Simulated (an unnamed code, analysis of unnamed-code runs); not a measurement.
# Sr4P2O(001): segregation of Te_P, part 3 of 3

How does the energy of Te_P change with depth under the (001) face of Sr4P2O? Model: a cell of 56 host atoms with 1 P taken out and 1 Te put in, a symmetric slab with vacuum.

unnamed code; plane-wave PAW DFT, PBE and LDA; a slab with vacuum, neutral defects.

So far. Step 2 (The clean slab): On a dense mesh the slab's energy differs by 2 meV an atom, so the sampling is kept; the layers are compared at one sampling, where most of this error should cancel, which was not tested. Step 3 (Does the supercell reconstruct?): Atoms end at most 0.31 Å from the small cell's positions: the larger cell lets the slab distort, and the defects are built on the new structure.

### Step 5. Energies and states

Level of this step: plane-wave PAW DFT, PBE, periodic cell with vacuum; single point of a neutral defect in a slab on the structure relaxed with PBE (unnamed code).

Single points on the relaxed structures give the energies, all at one sampling, and show where the defect's states lie.

layer1_M1.point.pbe/input.yaml

```yaml
crystal:
  lattice:
    - [9.628512, 0.0, 0.0]
    - [0.0, 9.628512, 0.0]
    - [0.0, 0.0, 27.0]
  atoms:
    - { symbol: Sr, position: [0.25940721, 0.22286902, 0.75171098] }
    - { symbol: Sr, position: [0.50127461, 0.53388209, 0.24960566] }
    - { symbol: Sr, position: [0.50135573, 0.24084909, 0.64320376] }
    - { symbol: Sr, position: [0.25032039, 0.5008033, 0.65040982] }
[... 5 atom lines left out ...]
    - { symbol: Te, position: [0.50146691, 0.50162003, 0.74403723] }
[... 6 atom lines left out ...]
    - { symbol: Sr, position: [0.50138164, 0.76543044, 0.65655602] }
[... 14 atom lines left out ...]
    - { symbol: Sr, position: [0.75243771, 0.50075708, 0.65032803] }
[... 23 atom lines left out ...]
    - { symbol: O, position: [1.00126932, 1.00212893, 0.34489587] }
basis:
  ecutwfc: 420
  xc_grid: 2
hamiltonian:
  xc: pbe
kpoints:
  mp_grid: { grid: [2, 2, 1] }
magnetization:
  spin_polarized: true
  initial_magnetization: 1
  spin_locking: { lock_magnetization: hard }
scf:
  occupations: { method: fermi_dirac, width: 0.01 }
  max_iter: 80
output:
  forces: true
  eigenvalues: true
  eigenstates: { localisation: true }
  populations: true
  efg: {}
  write_density: true
  write_potential: true
  volumetric_format: npy
checkpoint:
  write: "../layer1_M1.point.pbe.run"
  compress: false
  write_wavefunctions: false
  write_every: 100000
```

Started as:

```console
$ dft run input.yaml --threads 4 --pin off --max-ram 18841MiB --backend cpu --events-out ev --progress --plain --runs-dir out
```

Numbers of over 12 decimals in the logs are rounded to 6 here.

Log:

```text
[...]
Sr, Te: output.efg is read without spin–orbit coupling, which moves field gradients at and beside such atoms by some per cent and up to a factor of two; PAW files take it under magnetization.noncollinear and magnetization.spin_orbit
[...]
Crystal: 56 atoms, lattice volume = 2503.123 Å³
Basis set: ecut = 420 eV, 48823 PW (Γ), exchange–correlation on 144×144×384 points (8 copies of the dense FFT grid, shifted against one another)
Bands: 286, of which v1, the nominal top of the filled ones, is band 230 counted from 1 (229 counted from 0)
Symmetry: 1 space group operations
[...]
k-points: 4
[...]
Starting moments: Σ|m| = 1 μB on 56 of 56 sites
[...]
SCF iter   1: F=—  HF=-136373.568840 eV  |F-HF|=—  |Δ(HF+E_count)|=         —  Δρ=2.82e-2 (↑2.76e-2 ↓2.82e-2)  dr2=1.55e2  dr2_m=5.71e-3  M=1.000 μB ∫|m|=1.000 μB  β_m=0.30  ethr=3.10e-3  ⟨swp⟩=14.0  Hψ=15387  notcnv=0  defer=114
[...]
SCF iter  15: F=-136331.570602 eV  HF=-136331.570602 eV  |F-HF|=4.66e-10  |Δ(HF+E_count)|=   1.36e-8  Δρ=1.81e-7 (↑1.81e-7 ↓1.64e-7)  dr2=7.81e-9  dr2_m=1.04e-10  M=1.000 μB ∫|m|=1.142 μB  ethr=1.03e-11  ⟨swp⟩=14.5  Hψ=16354  notcnv=0
SCF 1 converged in 15 iterations: F = -136331.570602 eV  dr2 = 7.81e-9
[...]
WARN: The output density's exchange-correlation potential varies sharply where the density is thin. Do not read a vacuum level from v_tot or v_xc, or from such a field of the output density. [...]
SCF converged after 15 iterations
[...]
Magnetization: 1.0000 μB (230.0000 up, 229.0000 down)
Absolute magnetization: 1.1424 μB (∫|ρ↑−ρ↓|, with the PAW one-centre terms)
[...]
Per-site moments (μB) at R_I (Å): [(0.00304683, 1.012533), (0.000906545, 1.048686), (0.00178145, 1.002599), [... 53 left out ...]
Free energy (F): -136331.570602 eV
[...]
Internal energy: -136331.569888 eV  (E = F + TS)
E sigma→0 (E₀):  -136331.570245 eV
Entropy (-TS):   -0.000713 eV (-0.013 meV/atom)
Fermi energy:    4.602698 (↑ 4.811722, ↓ 3.803283) eV
[...]
--- Forces (eV/Å), atoms counted from 1 ---
  atom   1  Sr    -0.00180717    -0.00304493     0.01127888
  atom   2  Sr     0.00090673    -0.00160346    -0.00010657
  atom   3  Sr     0.00307894    -0.00062031     0.00702497
  atom   4  Sr    -0.00058948     0.00059789     0.00917120
  [... 5 atoms left out ...]
  atom  10  Te     0.00120114     0.00018335    -0.00394416
  [... 2 atoms left out ...]
  atom  13  O      0.01169157     0.00065017    -0.00365845
  [... 1 atom left out ...]
  atom  15  Sr     0.00121803     0.00634432     0.00491836
  [... 1 atom left out ...]
  atom  17  Sr    -0.00174871    -0.00231686     0.01128094
  [... 11 atoms left out ...]
  atom  29  Sr     0.00412078    -0.00322152     0.00878143
  [... 2 atoms left out ...]
  atom  32  Sr     0.00406408     0.00451199     0.00965236
  [... 8 atoms left out ...]
  atom  41  O     -0.01273782     0.00459214    -0.00040840
  [... 15 atoms left out ...]
  max |Σ_I F_I| component: 5.46e-5 eV/Å
--- PAW observables at the nuclei: V_zz in 10²¹ V/m², potentials from the cell's mean, atoms counted from 1 ---
  atom   1  Sr V_zz =    +2.453695   η = 0.5733   by run symmetry: allowed
            electrostatic potential = -5502.443444 V   contact ρ = 401069.309674 e/Å³   contact ρ_s (e/Å³): all electrons +0.556290, valence +0.553841
  [... 2 lines on atoms farther from the defect left out ...]
  atom   3  Sr V_zz =   -10.117029   η = 0.5645   by run symmetry: allowed
[...]
atom   4  Sr V_zz =   -11.616808   η = 0.5131   by run symmetry: allowed
[...]
atom  10  Te V_zz =    -2.937729   η = 0.4017   by run symmetry: allowed
[...]
atom  13  O  V_zz =    +3.234017   η = 0.1605   by run symmetry: allowed
[...]
atom  15  Sr V_zz =    +3.412729   η = 0.5772   by run symmetry: allowed
[...]
atom  17  Sr V_zz =   -11.912176   η = 0.3715   by run symmetry: allowed
[...]
atom  29  Sr V_zz =    +2.498486   η = 0.5736   by run symmetry: allowed
[...]
atom  32  Sr V_zz =   -11.664137   η = 0.5114   by run symmetry: allowed
[...]
atom  41  O  V_zz =    +3.258013   η = 0.1600   by run symmetry: allowed
[...]
--- Band table (eV; the first three rows and the last of 8) ---
[...]
[... further k-points left out ...]
--- Löwdin populations: 56 sites ---
  site symbol       q [e]    m [muB]
     0     Sr      8.4606     0.0245
     1     Sr      8.4582     0.0061
     2     Sr      8.4720     0.0114
     3     Sr      8.4727     0.0121
  [... 5 atoms left out ...]
     9     Te     17.2281     0.0023
  [... 2 atoms left out ...]
    12      O      7.3831     0.0009
  [... 1 atom left out ...]
    14     Sr      8.4614     0.0198
  [... 1 atom left out ...]
    16     Sr      8.4734     0.0120
  [... 11 atoms left out ...]
    28     Sr      8.4606     0.0244
  [... 2 atoms left out ...]
    31     Sr      8.4727     0.0121
  [... 8 atoms left out ...]
    40      O      7.3830     0.0009
  [... 15 atoms left out ...]
  spilling = 0.022643 (of n_electrons = 459.000000)
```

Run time: 5.1 min. Hardware: 4 threads of Arm Neoverse V2, shared host; peak memory 13 GiB; 20 min of CPU time.

States next to the filling edge at the first k-point, on the run's own zero (eigenstates.tsv). The participation number counts the atoms that a state is spread over, of 56; bands count from 0.

```
spin  band  energy (eV)  occupation  participation  largest share on  share
down   223        2.860        1.00            8.1               P38   0.25
down   224        2.877        1.00           10.8               P37   0.15
down   225        2.884        1.00            7.5               P38   0.26
down   226        2.963        1.00            6.3               P23   0.20
down   227        3.166        1.00            9.3               P23   0.16
down   228        3.213        1.00            9.0                P9   0.16
down   229        4.394        0.00           22.8              Sr48   0.07
down   230        4.536        0.00           25.4               Sr1   0.09
down   231        4.748        0.00           36.9               Sr5   0.05
down   232        4.899        0.00           22.2               Sr2   0.07
down   233        4.926        0.00           40.6              Sr15   0.04
  up   226        2.963        1.00            6.3               P23   0.20
  up   227        3.165        1.00            9.3               P23   0.16
  up   228        3.212        1.00            9.0                P9   0.16
  up   229        4.247        1.00           21.3              Sr20   0.08
  up   230        4.489        1.00           25.8               Sr1   0.08
  up   231        4.636        1.00           32.7              Sr33   0.06
  up   232        4.861        0.01           22.0              Sr43   0.09
  up   233        4.889        0.00           39.5               Sr2   0.05
  up   234        5.016        0.00           23.8               Sr5   0.07
  up   235        5.075        0.00           29.8              Sr15   0.07
  up   236        5.144        0.00           29.5              Sr30   0.07
```

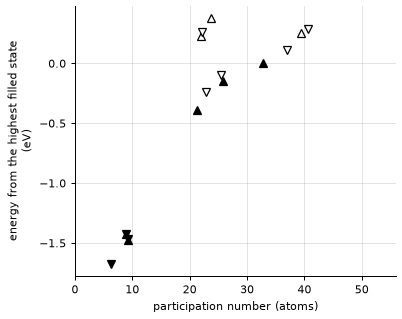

States next to the filling edge at the first k-point: energy against spread. Filled marks are occupied, open marks empty; triangles up and down are the spins.

Valence electrons by atom (Löwdin), nearest atoms first, with the excess over far atoms of the same element, which can also hold differences between inequivalent host sites (the log counts sites from 0):

```
atom  distance from the centre (Å)  electrons  excess
Te10                          0.43     17.228       -
 Sr4                          3.21      8.473  -0.006
Sr32                          3.22      8.473  -0.006
Sr17                          3.30      8.473  -0.005
 Sr3                          3.33      8.472  -0.007
 Sr1                          3.51      8.461  -0.018
Sr29                          3.53      8.461  -0.018
 O13                          3.77      7.383  -0.001
```

The atoms' spheres hold 0.15 of the 1 μB, none over 0.02 μB.

Isotropic hyperfine couplings from the contact spin densities (Fermi contact term with core polarisation, no dipolar part), the largest:

```
atom  isotope  distance from the centre (Å)  contact spin density (e/Å³)  A (MHz)
Te10    125Te                          0.43                        0.946   -199.3
 P53      31P                          7.93                        0.309     82.8
 P39      31P                          6.47                        0.299     80.1
 P52      31P                          6.73                        0.293     78.7
 P38      31P                          4.81                        0.270     72.3
 P11      31P                          4.26                        0.205     55.0
 P25      31P                          6.46                        0.205     55.0
 P24      31P                          4.61                        0.194     52.0
 P40      31P                          8.67                        0.104     27.8
 P12      31P                          8.66                        0.103     27.7
```

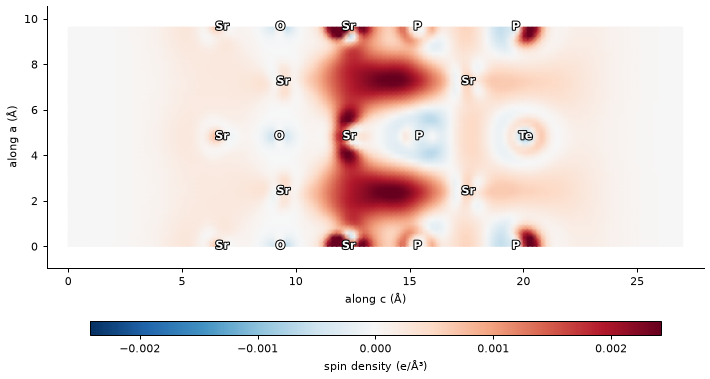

Spin density in the ca plane at fractional y = 0.489, through the centre, with atoms of Sr and Te and P and O within 0.45 Å of it.

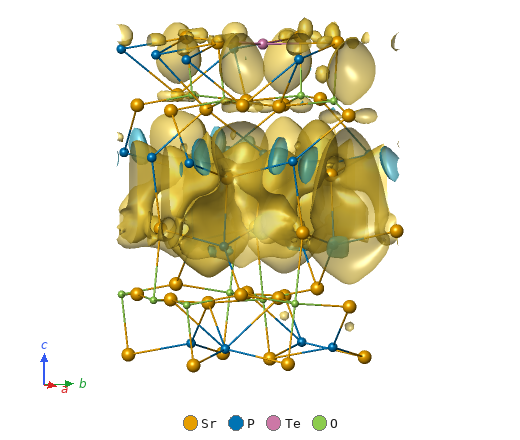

Surfaces of spin density = ±0.0015 e/Å³, which hold about 50 % of the integral of its size. The two colours are the two signs.

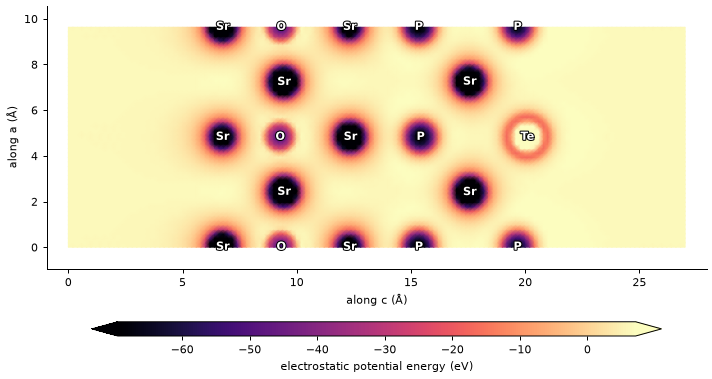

Electrostatic potential energy in the ca plane at fractional y = 0.489, through the centre, with atoms of Sr and Te and P and O within 0.45 Å of it. With pseudopotentials it is smooth inside the atoms' cores, unlike the true potential.

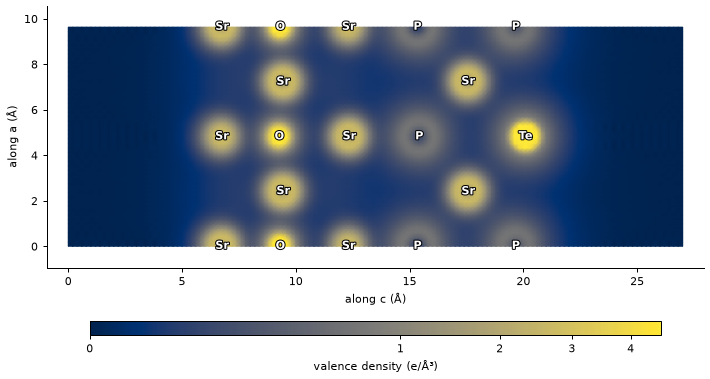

Valence density in the ca plane at fractional y = 0.489, through the centre, with atoms of Sr and Te and P and O within 0.45 Å of it. It is the smooth field of the valence electrons, not physical close to the nuclei. The colour scale is stretched toward low values.

Against the clean slab and P (black phosphorus) and Te (trigonal tellurium):

```
layer  depth (Å)  total moment (μB)  formation energy (eV)  against the deepest layer (eV)
    1       0.56                  1                  -0.74                           -0.66
    2       4.91                  1                  -0.08                            0.00
```

### Step 6. The same structures under LDA

LDA on the same structures tests whether the order of the layers belongs to the functional.

layer1_M1.point.lda/input.yaml, as its differences from layer1_M1.point.pbe/input.yaml of step 5:

```diff
@@ -22,3 +22,3 @@
 hamiltonian:
-  xc: pbe
+  xc: lda
 kpoints:
@@ -37,8 +37,4 @@
   populations: true
-  efg: {}
-  write_density: true
-  write_potential: true
-  volumetric_format: npy
 checkpoint:
-  write: "../layer1_M1.point.pbe.run"
+  write: "../layer1_M1.point.lda.run"
   compress: false
```

Log:

```text
[...]
Crystal: 56 atoms, lattice volume = 2503.123 Å³
Basis set: ecut = 420 eV, 48823 PW (Γ), exchange–correlation on 144×144×384 points (8 copies of the dense FFT grid, shifted against one another)
Bands: 286, of which v1, the nominal top of the filled ones, is band 230 counted from 1 (229 counted from 0)
Symmetry: 1 space group operations
[...]
k-points: 4
[...]
Starting moments: Σ|m| = 1 μB on 56 of 56 sites
[...]
SCF iter   1: F=—  HF=-132482.526112 eV  |F-HF|=—  |Δ(HF+E_count)|=         —  Δρ=2.66e-2 (↑2.60e-2 ↓2.66e-2)  dr2=1.46e2  dr2_m=5.67e-3  M=1.000 μB ∫|m|=1.000 μB  β_m=0.30  ethr=3.10e-3  ⟨swp⟩=14.5  Hψ=15836  notcnv=0  defer=112
[...]
[... 2 atoms left out ...]
  atom  32  Sr     0.01061006     0.00636848     0.06941013
  [... 8 atoms left out ...]
  atom  41  O      0.00829639    -0.01685049     0.06342339
  [... 15 atoms left out ...]
  max |Σ_I F_I| component: 1.76e-4 eV/Å
--- Band table (eV; the first three rows and the last of 8) ---
[...]
[... further k-points left out ...]
--- Löwdin populations: 56 sites ---
  site symbol       q [e]    m [muB]
     0     Sr      8.4760     0.0248
     1     Sr      8.4747     0.0069
     2     Sr      8.4870     0.0120
     3     Sr      8.4878     0.0130
  [... 5 atoms left out ...]
     9     Te     17.2080     0.0029
  [... 2 atoms left out ...]
    12      O      7.3629     0.0011
  [... 1 atom left out ...]
    14     Sr      8.4763     0.0194
  [... 1 atom left out ...]
    16     Sr      8.4887     0.0131
  [... 11 atoms left out ...]
    28     Sr      8.4760     0.0246
  [... 2 atoms left out ...]
    31     Sr      8.4878     0.0130
  [... 8 atoms left out ...]
    40      O      7.3628     0.0011
  [... 15 atoms left out ...]
  spilling = 0.023311 (of n_electrons = 459.000000)
[key lines of the parts left out:]
SCF converged after 14 iterations
Magnetization: 1.0000 μB (230.0000 up, 229.0000 down)
Free energy (F): -132441.303714 eV
Fermi energy:    4.266772 (↑ 4.511905, ↓ 3.499453) eV
```

It took 4.8 min on 4 threads; peak memory 13 GiB.

Against the clean slab and P (black phosphorus) and Te (trigonal tellurium):

```
layer  depth (Å)  total moment (μB)  formation energy (eV)  against the deepest layer (eV)
    1       0.56                  1                  -0.87                           -0.64
    2       4.91                  1                  -0.23                            0.00
```

The highest layer obtained now stands −0.64 eV from the deepest, against −0.66 eV before.

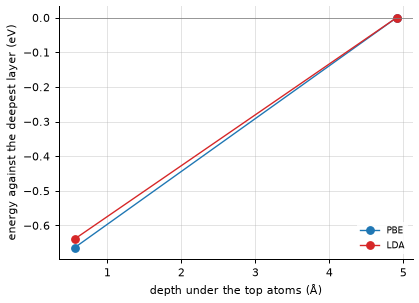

Lowest energy of the defect in each layer, against the deepest one.

### Step 7. What came out

| Quantity | Value |
| --- | --- |
| highest less deepest of the layers obtained (PBE) | -0.66 eV |
| layer of the lowest energy (PBE) | 1 |
| highest less deepest of the layers obtained (LDA) | -0.64 eV |
| layer of the lowest energy (LDA) | 1 |

**Reading.** Under PBE Te_P is 0.66 eV lower in layer 1 than in layer 2, 4.9 Å down, so it segregates to the surface. At 600 K the Boltzmann factor between the best layer and the deepest is about 10^6 a site, entropy of vibration left out. The functionals give the same layer as lowest. In layer 1 and 2 the held moment leaves filled levels above empty ones of the other spin, so that state is a constrained one and its energy an upper bound. The clean slab's gap at this sampling is 1.20 eV. Limits: neutral states alone; one site a layer, which need not be the same crystallographic site in every layer, at most four layers; one defect on one side of the slab, 9.6 Å from its images and with no dipole correction; the deepest layer of so thin a slab is not yet bulk, and the thickness was not varied; the in-plane lattice is the database's, not relaxed here; no adsorbates, no temperature.

[Logs are printed without paths, hosts, clocks, repeated set-up lines and the standing remarks that a program may print on its own settings, such as how far it seeks lower states.]

[Hosts, paths, dates, database ids (printed as entryN), source tags and the programs' standing remarks are cut or masked in the printed files.]

[Maps of the electrostatic potential energy from the unnamed code leave out the sawtooth potential of an applied field or a dipole correction, so their vacuum need not be flat.]
